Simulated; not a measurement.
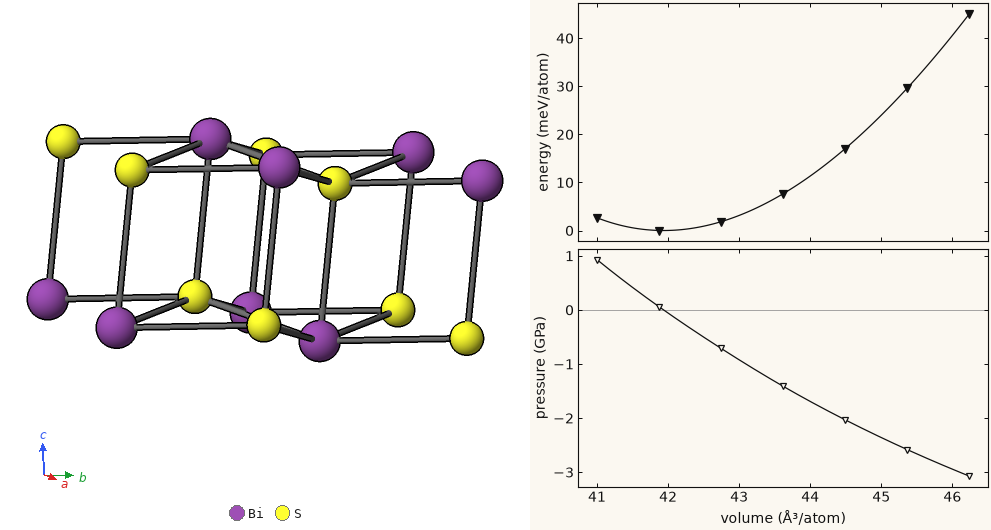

The picture above shows the energy and pressure against volume for BiS, space group C2/m (No. 12). The slab (repeated in the plane, vacuum cut away) is drawn beside the plot.

Cell as given: a = 3.996 Å, b = 3.996 Å, c = 11.050 Å, α = 96.14°, β = 96.14°, γ = 89.14°; 4 atoms.

Method: all-electron LAPW DFT, no spin polarisation; energies at scaled volumes of the given cell, shape and fractions fixed, counted from the fit's minimum, third-order Birch-Murnaghan fit. Level: PBEsol.

k mesh 7×7×3; occupations Fermi–Dirac; smearing width 0.05 eV; potentials all electron LAPW, scalar relativistic; program settings basis error eV/atom 0.001.

Give the fitted equation-of-state parameters.

Answer. A third-order Birch–Murnaghan fit gives V0 = 41.94 Å³/atom, B0 = 39 GPa and B′ = 4.4.

Read off the course of the pressure.

Answer. It falls from 0.93 GPa at volume 41.00 Å³/atom to −3.07 GPa at 46.23 Å³/atom, and changes sign near 41.94 Å³/atom.

Note: spin-orbit coupling left out, heavy elements; shape and atomic fractions are frozen while scaling, which makes layered, chain and framework solids too stiff.

Cost: the PBEsol equation of state behind this (4 atoms in its input) took 4.6 min of wall time on 2 threads of Arm Neoverse V1. The host was shared, so the time is rough. The program was a development build.
